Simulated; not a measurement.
**Sb: LAPW beside PAW**

Does the method matter for Sb? The same cell, functional and mesh are run with all-electron LAPW, frozen-core PAW and all-electron PAW on datasets made for the crystal.

Computed with an electronic-structure code (DFT PBE, scalar-relativistic, unless a step's input says otherwise).

### Step 1. The system as given

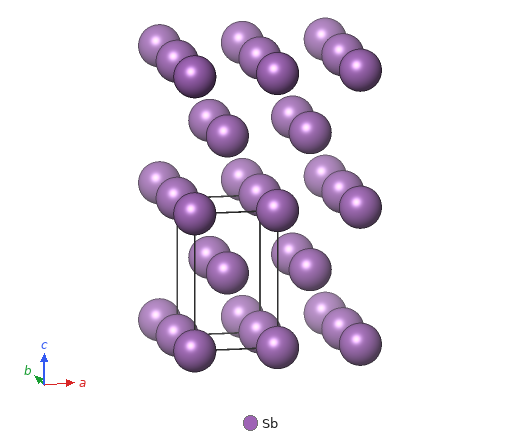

The starting structure, seen slightly off an axis (antimony purple). 2×2×2 cells are drawn. Atoms on the faces are drawn again on the opposite ones. The cell drawn here is the conventional one.

As a file:

```
CELL_PARAMETERS angstrom
-1.50500 1.50500 2.48000
1.50500 -1.50500 2.48000
1.50500 1.50500 -2.48000
ATOMIC_POSITIONS crystal
Sb 0.00000 0.00000 0.00000
```

The geometry is a database entry used as it stands. It may stem from high pressure or temperature, or be incomplete, so it serves as a test cell.

### Step 2. All-electron LAPW

The input, input.yaml:

```yaml
crystal:
  lattice:
    - [-1.505, 1.505, 2.48]
    - [1.505, -1.505, 2.48]
    - [1.505, 1.505, -2.48]
  atoms:
    - { symbol: Sb, position: [0.0, 0.0, 0.0] }
kpoints:
  mp_grid: { grid: [19, 19, 19] }
  band_path:
    path:
      - [0.0, 0.0, 0.0]
      - [0.0, 0.0, 0.5]
      - [0.25, 0.25, 0.25]
      - [0.0, 0.5, 0.0]
      - [0.0, 0.0, 0.0]
      - [0.5, 0.5, -0.5]
      - [0.3420681988, 0.6579318012, -0.3420681988]
      - [-0.3420681988, 0.3420681988, 0.3420681988]
      - [0.0, 0.0, 0.0]
    npoints: 14
scf:
  occupations: { method: fermi_dirac, width: 0.05 }
hamiltonian:
  xc: pbe
  pseudopotentials: { kind: all_electron, lapw: { basis_error: 0.00025 } }
output:
  forces: true
  stress: true
  eigenvalues: true
  populations: true
  dos: { projected: true, de: 0.2, e_range: [-14, 8] }
```

Command:

```sh
$ dft run input.yaml --threads 1 --pin off --max-ram 3072MiB --backend cpu --events-out ev --progress --plain --runs-dir out
```

Output, cut to the lines that bear on the results:

```text
Sb: projections on atomic orbitals take those of the free atom 1s2 2s2 2p6 3s2 3p6 3d10 4s2 4p6 4d10 5s2 5p3, of charge +0.00 (hamiltonian.pseudopotentials.projection_atoms)
LAPW: plane waves up to 8.019 Å⁻¹, error target 2.5e-4 eV per atom; small_component_spin mean_spin; Sb in spheres of 1.505 Å, 23 of its electrons in bands, Dirac shells []
[...]
Pseudopotentials: kind: all_electron
Pseudopotential: Sb, LAPW, valence charge 23, Koelling and Harmon's equation, gaussian nucleus
Functional definition: PBE
[...]
Crystal: 1 atoms, lattice volume = 22.469 Å³
Basis set: ecut = 245.026433105944 eV, 195 PW (Γ), FFT grids on a1+a3, a2+a3, a3, exchange–correlation at level 2
Bands: 16, of which v1, the nominal top of the filled ones, is band 12 counted from 1 (11 counted from 0)
Symmetry: 16 space group operations
Space group: I4/mmm (ITA 139), of the structure as read, at distance tolerance 2.8e-5 Å
k-points: 550 of 6859
[...]
SCF iter   1: F=—  HF=-176367.640801 eV  |F-HF|=—  |Δ(HF+E_count)|=         —  Δρ=7.14e-3  dr2=7.41e-3  ethr=3.21e-5  ⟨swp⟩=3.5  Hψ=63405  notcnv=0
[...]
SCF iter   7: F=-176367.632968 eV  HF=-176367.632968 eV  |F-HF|=5.82e-11  |Δ(HF+E_count)|=   6.19e-8  Δρ=7.32e-6  dr2=1.51e-8  ethr=1.25e-9  ⟨swp⟩=2.1  Hψ=24636  notcnv=0
[...]
NSCF: frozen V_eff on 113 k-points
SCF converged after 7 iterations
Free energy (F): -176367.632968 eV
[...]
E sigma→0 (E₀):  -176367.630800 eV
Entropy (-TS):   -0.004335 eV (-4.335 meV/atom)
Fermi energy:    18.458519 eV
[...]
--- Forces (eV/Å), atoms counted from 1 ---
  atom   1  Sb     0.00000000     0.00000000     0.00000000
[...]
--- Stress (GPa, compression-positive) ---
       19.984175       0.000000       0.000000
        0.000000      19.984175      -0.000000
        0.000000      -0.000000      17.772988
  P = ⅓ Tr σ = 19.2471 GPa (192.471 kbar)
--- Band table (eV; the first three rows and the last of 550) ---
  k-point 0: bands = ["-126.1990", "-79.1813", "-79.1683", "-79.1683", "-11.1536", "-11.0560", "-11.0317", "-11.0317", "-10.9476", "3.8917", "24.9032", "25.1688", "25.1688", "28.7588", "29.3161", "30.3638"]
[...]
--- Löwdin populations: 1 site ---
  site symbol       q [e]
     0     Sb     50.9190
  spilling = 0.001588 (of n_electrons = 51.000000)
```

Run time: 37 s. Hardware: 1 thread of Intel Xeon Platinum 8488C (Sapphire Rapids), shared host; peak memory 0.74 GiB.

Result: pressure 19.25 GPa; no gap.

Levels at the path's labelled points, in eV from the Fermi level:

```
point  band 8  band 9  band 10  band 11  band 12  band 13  band 14
    Γ  -29.49  -29.41   -14.57     6.44     6.71     6.71    10.30
    X  -29.39  -29.30    -6.58    -5.52    -0.91     0.44     3.63
    P  -29.41  -29.30    -6.36    -3.89    -3.89    -1.34     8.38
    N  -29.40  -29.36    -9.63    -7.11     2.67     6.16     7.27
    Γ  -29.49  -29.41   -14.57     6.44     6.71     6.71    10.30
    M  -29.38  -29.38    -9.25    -6.81     1.94     1.94     5.80
    S  -29.43  -29.40    -8.39    -4.96    -4.76     3.71     7.28
   S0  -29.43  -29.40    -8.39    -4.96    -4.76     3.71     7.28
    Γ  -29.49  -29.41   -14.57     6.44     6.71     6.71    10.30
```

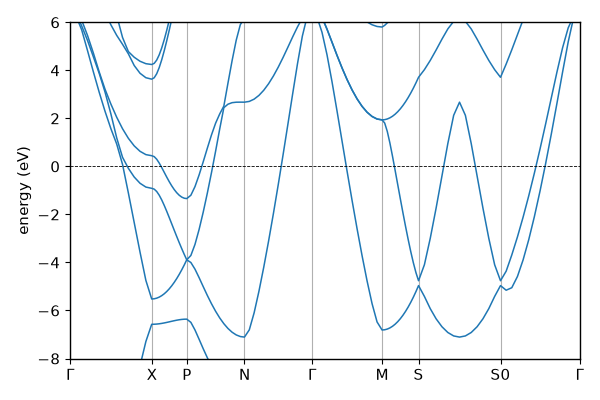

Bands along the path, counted from its Fermi level.

States per cell, counted by energy window (eV from the Fermi level, on a grid of 0.20 eV):

```csv
from,to,total,Sb 5p,Sb 5s
-10,-9,0.44,0.11,0.33
-9,-8,0.37,0.08,0.29
-8,-7,0.18,0.04,0.14
-7,-6,0.19,0.13,0.06
-6,-5,0.35,0.31,0.04
-5,-4,0.54,0.46,0.08
-4,-3,0.42,0.33,0.08
-3,-2,0.47,0.38,0.08
-2,-1,0.50,0.41,0.06
-1,0,0.54,0.46,0.05
0,1,0.64,0.55,0.04
1,2,0.62,0.54,0.03
2,3,0.60,0.53,0.02
3,4,0.43,0.37,0.02
4,5,0.43,0.29,0.01
```

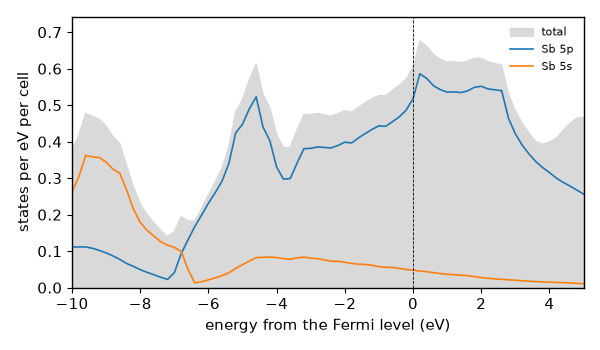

Density of states, total and projected.

### Step 3. Frozen-core PAW

Changes to input.yaml since step 2:

```diff
@@ -25,3 +25,3 @@
   xc: pbe
-  pseudopotentials: { kind: all_electron, lapw: { basis_error: 0.00025 } }
+  pseudopotentials: { kind: paw }
 output:
@@ -30,3 +30,9 @@
   eigenvalues: true
+  efg: { contact_densities: true }
   populations: true
+  bader: true
   dos: { projected: true, de: 0.2, e_range: [-14, 8] }
+  write_density: true
+  write_potential: true
+  elf: true
+  volumetric_format: npy
```

Command:

```sh
$ dft run input.yaml --threads 1 --pin off --max-ram 3072MiB --backend cpu --events-out ev --progress --plain --runs-dir out
```

Output, cut to the lines that bear on the results:

```text
Sb: output.efg is read without spin–orbit coupling, which moves field gradients at and beside such atoms by some per cent and up to a factor of two; PAW files take it under magnetization.noncollinear and magnetization.spin_orbit
[...]
Pseudopotentials: kind: paw
Pseudopotential: Sb, paw, valence charge 15, recommended cutoff 420 eV (normal)
[... 1 set-up line as earlier in the session ...]
[...]
Crystal: 1 atoms, lattice volume = 22.469 Å³
Basis set: ecut = 420 eV, 413 PW (Γ), exchange–correlation on 48×48×48 points (8 copies of the dense FFT grid, shifted against one another)
Bands: 12, of which v1, the nominal top of the filled ones, is band 8 counted from 1 (7 counted from 0)
[... 2 set-up lines as earlier in the session ...]
k-points: 550 of 6859
[...]
  atom   1  Sb     0.00000000     0.00000000     0.00000000
[...]
--- Stress (GPa, compression-positive) ---
       19.982209       0.000000       0.000000
        0.000000      19.982209      -0.000000
        0.000000       0.000000      17.775447
  P = ⅓ Tr σ = 19.2466 GPa (192.466 kbar)
--- PAW observables at the nuclei: V_zz in 10²¹ V/m², potentials from the cell's mean, atoms counted from 1 ---
  atom   1  Sb V_zz =    +3.837463   η = 0.0000   by run symmetry: allowed
            electrostatic potential = -8415.504609 V   contact ρ = 1350140.813032 e/Å³
--- Band table (eV; the first three rows and the last of 550) ---
  k-point 0: bands = ["-14.6826", "-14.5866", "-14.5619", "-14.5619", "-14.4764", "0.3474", "21.3653", "21.6323", "21.6323", "25.2239", "25.7544", "26.8029"]
[...]
--- Löwdin populations: 1 site ---
  site symbol       q [e]
     0     Sb     14.9184
  spilling = 0.005442 (of n_electrons = 15.000000)
--- Bader charges: 1 site ---
  site symbol  charge [e]  shift [e]
     0     Sb      0.0000     0.0000
  estimated error of the sums over rays = 4.7e-7 e
```

Wall time 13 s (1 thread of Intel Xeon Platinum 8488C (Sapphire Rapids), shared host); peak memory 0.5 GiB.

In short: pressure 19.25 GPa; no gap; Vzz Sb 3.84 (η = 0.00) (10²¹ V/m²).

The fields are shown in the conventional cell of this run's space group, carried over from its grid by interpolation.

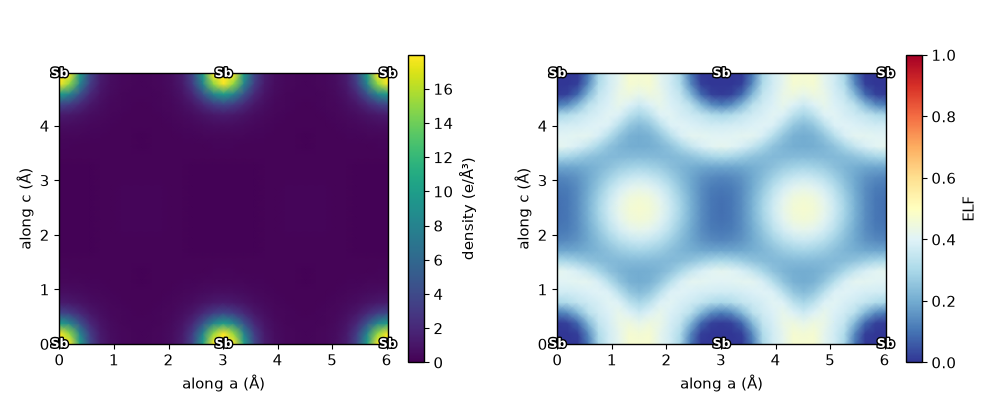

Density (left) and ELF (right) in a lattice plane of the grid's cell (edges 3.01 and 4.96 Å, at 0.000 of the third edge), which holds Sb. Only atoms in the plane are labelled; the density scale stops at 17.99 e/Å³. Both are smooth fields of the valence electrons: close to the nuclei they are not physical.

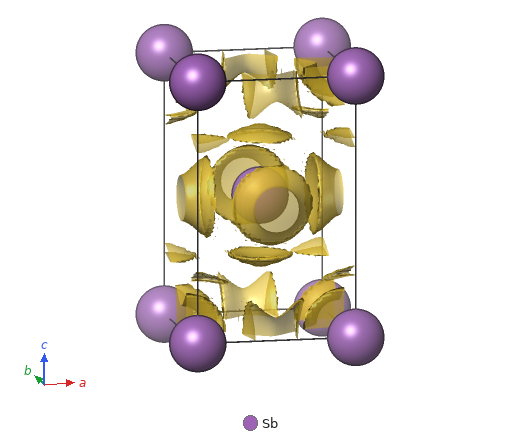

Surface of ELF = 0.41, drawn in one cell.

Outside the cores ELF peaks at 0.47 on the Sb–Sb line, 1.3 Å from Sb.

### Step 4. All-electron PAW on datasets made for the crystal

Changes to input.yaml since step 3:

```diff
@@ -20,3 +20,3 @@
       - [0.0, 0.0, 0.0]
-    npoints: 14
+    npoints: 8
 scf:
@@ -25,3 +25,3 @@
   xc: pbe
-  pseudopotentials: { kind: paw }
+  pseudopotentials: { kind: all_electron, datasets: crystal }
 output:
@@ -31,8 +31 @@
   efg: { contact_densities: true }
-  populations: true
-  bader: true
-  dos: { projected: true, de: 0.2, e_range: [-14, 8] }
-  write_density: true
-  write_potential: true
-  elf: true
-  volumetric_format: npy
```

Command:

```sh
$ dft run input.yaml --threads 1 --pin off --max-ram 3072MiB --backend cpu --events-out ev --progress --plain --runs-dir out
```

Output, cut to the lines that bear on the results:

```text
[...]
Sb: output.efg is read without spin–orbit coupling, which moves field gradients at and beside such atoms by some per cent and up to a factor of two; PAW files take it under magnetization.noncollinear and magnetization.spin_orbit
[...]
[... 1 set-up line as earlier in the session ...]
Pseudopotential: Sb, paw, valence charge 15, recommended cutoff 180 eV (normal), Koelling and Harmon's equation, gaussian nucleus
[... 1 set-up line as earlier in the session ...]
[...]
Crystal: 1 atoms, lattice volume = 22.469 Å³
Basis set: ecut = 180 eV, 129 PW (Γ), exchange–correlation on 30×30×30 points (8 copies of the dense FFT grid, shifted against one another)
Bands: 7, of which v1, the nominal top of the filled ones, is band 3 counted from 1 (2 counted from 0)
[... 2 set-up lines as earlier in the session ...]
k-points: 550 of 6859
[...]
Fermi energy:    18.458513 eV
[...]
  The terms above E_closure are by the made datasets' own strengths, without shells solved beside the bands.
--- Forces (eV/Å), atoms counted from 1 ---
  atom   1  Sb     0.00000000     0.00000000    -0.00000000
[...]
--- Stress (GPa, compression-positive) ---
       19.983938       0.000000       0.000000
        0.000000      19.983938       0.000000
        0.000000       0.000000      17.774136
  P = ⅓ Tr σ = 19.2473 GPa (192.473 kbar)
  It holds what live shells' own plane waves past their cutoff add
--- PAW observables at the nuclei: V_zz in 10²¹ V/m², potentials from the cell's mean, atoms counted from 1 ---
  atom   1  Sb V_zz =    +3.957771   η = 0.0000   by run symmetry: allowed
            electrostatic potential = -8415.412280 V   contact ρ = 1350025.784181 e/Å³
--- Band table (eV; the first three rows and the last of 550) ---
  k-point 0: bands = ["3.8917", "24.9033", "25.1688", "25.1688", "28.7588"]
[...]
```

Wall time 13 s (1 thread of Intel Xeon Platinum 8488C (Sapphire Rapids), shared host); peak memory 0.47 GiB.

Result: pressure 19.25 GPa; no gap; Vzz Sb 3.96 (η = 0.00) (10²¹ V/m²).

```
atom  contact density (e/Å³)
  Sb                 1350026
```

### Step 5. Side by side

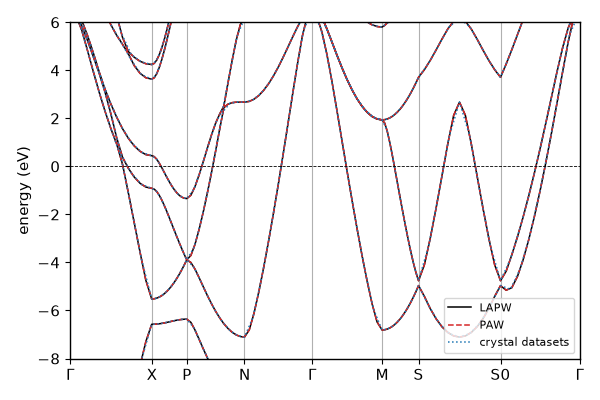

Bands of 3 runs (LAPW; PAW; crystal datasets) drawn together, counted from each run's Fermi level.

```
          method  pressure (GPa)  Vzz Sb (10²¹ V/m²)  SCF cycles, all passes
            LAPW           19.25                   –                       7
             PAW           19.25                3.84                       6
crystal datasets           19.25                3.96                       6
```

### Step 6. Summary of results

| quantity | value |
| --- | --- |
| pressure | LAPW 19.25, PAW 19.25, crystal datasets 19.25 GPa |
| gap (LAPW) | none |
| highest ELF (PAW) | 0.47, 1.32 Å from Sb |

**Reading.** The pressure of 19.2 GPa pushes the cell to expand, with the atoms held in place. The count of 23 electrons in bands leaves a band partly filled, so there is no gap. Within 0.3 eV of the Fermi level the largest projected share is Sb 5p (91 %). The projection holds only the free atom's occupied shells (Sb 5s, Sb 5p in this range). The field gradient at Sb, the largest by crystal datasets, is 3.84 by PAW and 3.96 by crystal datasets (10²¹ V/m²), within 5 %. No spin–orbit coupling: at heavy atoms the gradients can be off by tens of per cent for that reason. In pressure, PAW differs from LAPW by less than 0.01 GPa. LAPW took about 2.8 times as long as PAW (37 s against 13 s, on a shared host and with the outputs that each input asks for). Spin-orbit coupling is left out, though the cell holds Sb; in elements this heavy it can shift bands and gaps by tenths of an eV.
